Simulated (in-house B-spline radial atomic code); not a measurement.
**Hg⁶⁹⁺: excited configurations**

Wanted: excitation energies of Hg⁶⁹⁺ as differences of total energies (ΔSCF).

Method: Dirac-Hartree-Fock, average of configuration, Fermi nucleus, basis-set limit. Code: in-house B-spline radial atomic code version 1.

**1. Starting point**

| Quantity | Value |
| --- | --- |
| element | mercury (Z = 80) |
| charge | +69 |
| electrons | 11 |
| configuration | [Ne] 3s1 |
| Hamiltonian | Dirac-Coulomb |
| nucleus | Fermi, rms radius 5.465 fm |

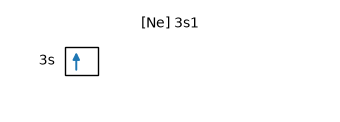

The shells outside the core, filled by Hund's rule for the drawing.

The boxes draw the filling by Hund's rule, which heavy ions in jj coupling don't follow; these runs average over all states of the configuration.

The run's settings:

```ini
Z = 80
electrons = 11.0
configuration = [Ne] 3s1
hamiltonian = dirac
method = hf
spin_polarised = False
nucleus = fermi
rms_radius = 5.4648
mass_number = 202
atomic_mass = 201.970643604
speed_of_light = 137.035999084
```

From the earlier run of the reference: total energy -13500.257196 hartree. Levels, eight at most:

| orbital | occupation | energy (eV) | <r> (bohr) |
| --- | --- | --- | --- |
| 1s1/2 | 2 | -90044.1 | 0.01657 |
| 2s1/2 | 2 | -20970.2 | 0.06817 |
| 2p1/2 | 2 | -20415.7 | 0.05606 |
| 2p3/2 | 4 | -18399.7 | 0.06432 |
| 3s1/2 | 1 | -8630.62 | 0.1647 |

**2. Configuration [He] 2s1 2p6 3s1 6p1**

Changes to the settings of step 1:

```diff
@@ -2,3 +2,3 @@
 electrons = 11.0
-configuration = [Ne] 3s1
+configuration = [He] 2s1 2p6 3s1 6p1
 hamiltonian = dirac
```

Results of the run (chosen fields of its result record, rounded):

```text
{
  "status": "converged",
  "scf [iteration, energy, orbital gradient]": [
    [1, -12771.4003432, 106.0],
    [2, -12553.3146274, 46.8],
    [3, -12797.7017472, 3.3],
    [4, -12799.8330645, 3.07],
    [5, -12801.2357842, 1.06],
    [6, -12801.5287346, 0.688],
    [7, -12801.5544662, 0.137],
    [8, -12801.5564453, 0.00373],
    [9, -12801.5564476, 0.00139],
    [10, -12801.5564477, 0.000635],
    [11, -12801.5564478, 3.77e-05],
    [12, -12801.5564478, 7.95e-06],
    [13, -12801.5564478, 1.2e-06],
    [14, -12801.5564478, 2.48e-07]
  ],
  "energy [hartree]": {"total": -12801.5564478, "kinetic": 15257.8662545, "nuclear": -28767.8846301, "coulomb": 837.268666289, "exact_exchange": -128.806738418},
  "breit [hartree]": {"gaunt": 17.51997, "retardation": -1.534383, "frequency_dependence": -0.4159668},
  "qed [hartree]": {"self_energy": 17.25923, "uehling": -3.604037, "wichmann_kroll": 0.1605403},
  "recoil [hartree]": 0.02532789,
  "total_with_corrections [hartree]": -12772.1457636,
  "orbitals [hartree, bohr; first row names the columns]": [
    ["name", "occ", "eps", "<r>"],
    ["1s1/2", 2.0, -3324.5094, 0.016575],
    ["2s1/2", 1.0, -737.14082, 0.064048],
    ["2p1/2", 2.0, -761.27431, 0.055795],
    ["2p3/2", 4.0, -686.36447, 0.064003],
    ["3s1/2", 1.0, -367.40633, 0.16725],
    ["6p1/2", 0.33333, -73.104906, 0.7028],
    ["6p3/2", 0.66667, -70.730645, 0.72699]
  ],
  "sum_r [bohr^k]": {"-1": 359.6443, "1": 1.350984, "2": 0.645083},
  "energy_minus_base [hartree]": 698.700748,
  "energy_minus_base_with_corrections [hartree]": 696.594706
}
```

Wall time 0.49 s (1 thread, shared host).

energy_minus_base is the energy less that of the reference run.

**3. Run with [He] 2s1 2p6 3s1 4p1**

Changes to the settings of step 2:

```diff
@@ -2,3 +2,3 @@
 electrons = 11.0
-configuration = [He] 2s1 2p6 3s1 6p1
+configuration = [He] 2s1 2p6 3s1 4p1
 hamiltonian = dirac
```

Result record:

```text
{
  "status": "converged",
  "scf [iteration, energy, orbital gradient]": [
    [1, -12864.5551549, 106.0],
    [2, -12647.0351436, 46.4],
    [3, -12890.7395578, 3.28],
    [4, -12892.8485424, 3.05],
    [5, -12894.2344929, 1.05],
    [6, -12894.5244519, 0.685],
    [7, -12894.5501721, 0.133],
    [8, -12894.552048, 0.00385],
    [9, -12894.5520503, 0.00139],
    [10, -12894.5520505, 0.000642],
    [11, -12894.5520505, 3.7e-05],
    [12, -12894.5520505, 8.08e-06],
    [13, -12894.5520505, 1.14e-06],
    [14, -12894.5520505, 2.41e-07]
  ],
  "energy [hartree]": {"total": -12894.5520505, "kinetic": 15360.5490557, "nuclear": -28986.5547436, "coulomb": 860.677495773, "exact_exchange": -129.223858366},
  "breit [hartree]": {"gaunt": 17.64102, "retardation": -1.556449, "frequency_dependence": -0.4206341},
  "qed [hartree]": {"self_energy": 17.27045, "uehling": -3.604538, "wichmann_kroll": 0.1605731},
  "recoil [hartree]": 0.02543543,
  "total_with_corrections [hartree]": -12865.0361958,
  "orbitals [hartree, bohr; first row names the columns]": [
    ["name", "occ", "eps", "<r>"],
    ["1s1/2", 2.0, -3321.8776, 0.016576],
    ["2s1/2", 1.0, -734.99957, 0.064075],
    ["2p1/2", 2.0, -758.96173, 0.05581],
    ["2p3/2", 4.0, -684.10276, 0.064022],
    ["3s1/2", 1.0, -365.49038, 0.16739],
    ["4p1/2", 0.33333, -170.04829, 0.29359],
    ["4p3/2", 0.66667, -161.75403, 0.30964]
  ],
  "sum_r [bohr^k]": {"-1": 362.3776, "1": 0.9366154, "2": 0.1699653},
  "energy_minus_base [hartree]": 605.705146,
  "energy_minus_base_with_corrections [hartree]": 603.704274
}
```

Wall time 0.43 s (1 thread, shared host).

**4. [He] 2s1 2p6 3s1 4d1**

Changes to the settings of step 3:

```diff
@@ -2,3 +2,3 @@
 electrons = 11.0
-configuration = [He] 2s1 2p6 3s1 4p1
+configuration = [He] 2s1 2p6 3s1 4d1
 hamiltonian = dirac
```

Result record:

```text
{
  "status": "converged",
  "scf [iteration, energy, orbital gradient]": [
    [1, -12857.6400517, 106.0],
    [2, -12640.1364528, 46.3],
    [3, -12883.9308058, 3.29],
    [4, -12886.0228171, 3.04],
    [5, -12887.4031672, 1.05],
    [6, -12887.6916618, 0.684],
    [7, -12887.7172083, 0.131],
    [8, -12887.7190437, 0.0039],
    [9, -12887.7190461, 0.00139],
    [10, -12887.7190462, 0.000637],
    [11, -12887.7190462, 3.71e-05],
    [12, -12887.7190462, 8.01e-06],
    [13, -12887.7190462, 1.14e-06],
    [14, -12887.7190462, 2.43e-07]
  ],
  "energy [hartree]": {"total": -12887.7190462, "kinetic": 15343.8346337, "nuclear": -28964.1293661, "coulomb": 861.77518905, "exact_exchange": -129.199502834},
  "breit [hartree]": {"gaunt": 17.54721, "retardation": -1.543711, "frequency_dependence": -0.4142682},
  "qed [hartree]": {"self_energy": 17.25526, "uehling": -3.603412, "wichmann_kroll": 0.1605085},
  "recoil [hartree]": 0.02544635,
  "total_with_corrections [hartree]": -12858.2920086,
  "orbitals [hartree, bohr; first row names the columns]": [
    ["name", "occ", "eps", "<r>"],
    ["1s1/2", 2.0, -3322.005, 0.016575],
    ["2s1/2", 1.0, -734.86591, 0.064074],
    ["2p1/2", 2.0, -758.80607, 0.055809],
    ["2p3/2", 4.0, -683.92297, 0.064021],
    ["3s1/2", 1.0, -365.27745, 0.16743],
    ["4d3/2", 0.4, -158.88978, 0.28632],
    ["4d5/2", 0.6, -156.88338, 0.2909]
  ],
  "sum_r [bohr^k]": {"-1": 362.0973, "1": 0.9214242, "2": 0.1603874},
  "energy_minus_base [hartree]": 612.53815,
  "energy_minus_base_with_corrections [hartree]": 610.448461
}
```

It took 0.59 s on 1 thread, shared host.

**5. Run with [He] 2s2 2p5 3s1 6s1**

Changes to the settings of step 4:

```diff
@@ -2,3 +2,3 @@
 electrons = 11.0
-configuration = [He] 2s1 2p6 3s1 4d1
+configuration = [He] 2s2 2p5 3s1 6s1
 hamiltonian = dirac
```

Result record:

```text
{
  "status": "converged",
  "scf [iteration, energy, orbital gradient]": [
    [1, -12845.1790965, 9.81],
    [2, -12873.4278791, 1.29],
    [3, -12873.4411845, 0.555],
    [4, -12873.4447786, 0.233],
    [5, -12873.4462146, 0.0519],
    [6, -12873.4462224, 0.00137],
    [7, -12873.4462225, 0.00349],
    [8, -12873.4462226, 0.000256],
    [9, -12873.4462226, 5.93e-05],
    [10, -12873.4462226, 7.49e-06],
    [11, -12873.4462226, 5.01e-07]
  ],
  "energy [hartree]": {"total": -12873.4462226, "kinetic": 15470.6785862, "nuclear": -29041.5942781, "coulomb": 828.949386533, "exact_exchange": -131.479917168},
  "breit [hartree]": {"gaunt": 17.09956, "retardation": -1.412339, "frequency_dependence": -0.3307181},
  "qed [hartree]": {"self_energy": 18.35155, "uehling": -3.841269, "wichmann_kroll": 0.1706354},
  "recoil [hartree]": 0.02709956,
  "total_with_corrections [hartree]": -12843.3817065,
  "orbitals [hartree, bohr; first row names the columns]": [
    ["name", "occ", "eps", "<r>"],
    ["1s1/2", 2.0, -3326.1885, 0.016565],
    ["2s1/2", 2.0, -781.14401, 0.067898],
    ["2p1/2", 1.6667, -762.87862, 0.05576],
    ["2p3/2", 3.3333, -688.04388, 0.063935],
    ["3s1/2", 1.0, -321.3249, 0.16426],
    ["6s1/2", 1.0, -75.042857, 0.70848]
  ],
  "sum_r [bohr^k]": {"-1": 363.0689, "1": 1.347711, "2": 0.6283829},
  "energy_minus_base [hartree]": 626.810973,
  "energy_minus_base_with_corrections [hartree]": 625.358763
}
```

Wall time 0.36 s (1 thread, shared host).

**6. [Ne] 5s1**

Changes to the settings of step 5:

```diff
@@ -2,3 +2,3 @@
 electrons = 11.0
-configuration = [He] 2s2 2p5 3s1 6s1
+configuration = [Ne] 5s1
 hamiltonian = dirac
```

Result record:

```text
{
  "status": "converged",
  "scf [iteration, energy, orbital gradient]": [
    [1, -13261.8979221, 11.4],
    [2, -13290.8438854, 0.294],
    [3, -13290.8630776, 0.143],
    [4, -13290.8676012, 0.0696],
    [5, -13290.8689945, 0.00226],
    [6, -13290.8689957, 5.98e-06],
    [7, -13290.8689957, 3.64e-08]
  ],
  "energy [hartree]": {"total": -13290.8689957, "kinetic": 15906.2274915, "nuclear": -29971.457965, "coulomb": 924.938590563, "exact_exchange": -150.577112782},
  "breit [hartree]": {"gaunt": 18.49149, "retardation": -1.585808, "frequency_dependence": -0.4009349},
  "qed [hartree]": {"self_energy": 18.15067, "uehling": -3.785488, "wichmann_kroll": 0.1683636},
  "recoil [hartree]": 0.02684264,
  "total_with_corrections [hartree]": -13259.8038652,
  "orbitals [hartree, bohr; first row names the columns]": [
    ["name", "occ", "eps", "<r>"],
    ["1s1/2", 2.0, -3314.2273, 0.016574],
    ["2s1/2", 2.0, -774.65442, 0.068135],
    ["2p1/2", 2.0, -754.64665, 0.05602],
    ["2p3/2", 4.0, -680.41851, 0.064259],
    ["5s1/2", 1.0, -107.77676, 0.48601]
  ],
  "sum_r [bohr^k]": {"-1": 374.6914, "1": 1.024506, "2": 0.3049149},
  "energy_minus_base [hartree]": 209.3882,
  "energy_minus_base_with_corrections [hartree]": 208.936604
}
```

Run time: 0.23 s. Hardware: 1 thread, shared host.

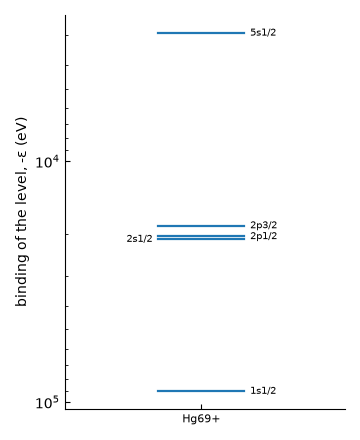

Orbital energies of this run on a logarithmic scale.

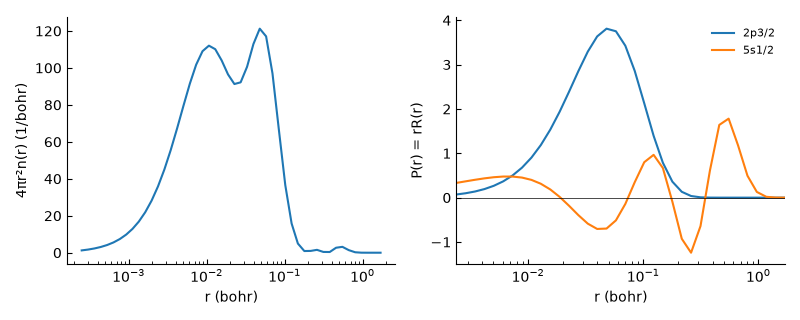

Radial density (left) and the radial functions of 2p3/2, 5s1/2 (right).

Clear maxima of the radial density (full grid of the record): 0.011, 0.048, 0.26, 0.55 bohr.

X-ray form factor of the spherical density:

| sinθ/λ (1/Å) | f (electrons) |
| --- | --- |
| 0 | 11.000 |
| 0.1 | 10.978 |
| 0.2 | 10.913 |
| 0.3 | 10.810 |
| 0.4 | 10.677 |
| 0.6 | 10.362 |
| 0.8 | 10.043 |
| 1 | 9.777 |
| 1.4 | 9.435 |
| 1.8 | 9.165 |
| 2.5 | 8.420 |
| 4 | 6.543 |
| 6 | 4.242 |

**7. All configurations in order**

| net move | configuration | energy above the reference (eV) | with Breit, QED, recoil (eV) | largest <r> (bohr) |
| --- | --- | --- | --- | --- |
| 3s → 5s | [Ne] 5s1 | 5697.74 | 5685.45 | 0.486 |
| 2s → 4p | [He] 2s1 2p6 3s1 4p1 | 16482.1 | 16427.6 | 0.310 |
| 2s → 4d | [He] 2s1 2p6 3s1 4d1 | 16668.0 | 16611.1 | 0.291 |
| 2p → 6s | [He] 2s2 2p5 3s1 6s1 | 17056.4 | 17016.9 | 0.708 |
| 2s → 6p | [He] 2s1 2p6 3s1 6p1 | 19012.6 | 18955.3 | 0.727 |

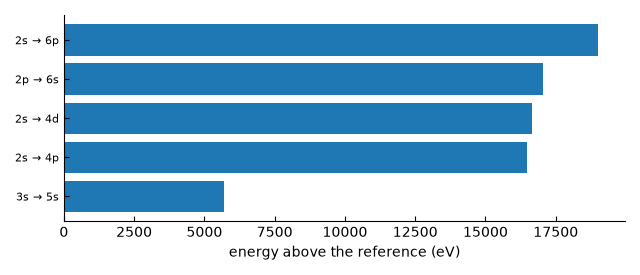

The configurations in order of energy, labelled by the net move of electrons.

Quantum defects of the promoted electron, δ = n − ζ/√(−2ε) with ζ = 70 and ε its orbital energy in hartree:

| promotion | δ |
| --- | --- |
| 3s → 5s | 0.232 |
| 2s → 4p | 0.141 |
| 2s → 4d | 0.058 |
| 2p → 6s | 0.286 |
| 2s → 6p | 0.147 |

**Reading.** At the bottom stands 3s → 5s (5697.74 eV), at the top 2s → 6p (19012.6 eV). 4 of them lie more than 2 % above the ionisation threshold that Koopmans' theorem gives (8630.62 eV), where such states can decay by emitting an electron. Of those tabulated, the defect is largest for 6s (0.29) and least for 4d (0.06); at this charge much of the defect is relativistic. Two partly filled shells share a symmetry and can mix in the average, which may lower the energy, for: 2s → 4p; 2s → 4d; 2p → 6s; 2s → 6p. These are averages over configurations, without correlation, not spectroscopic levels.
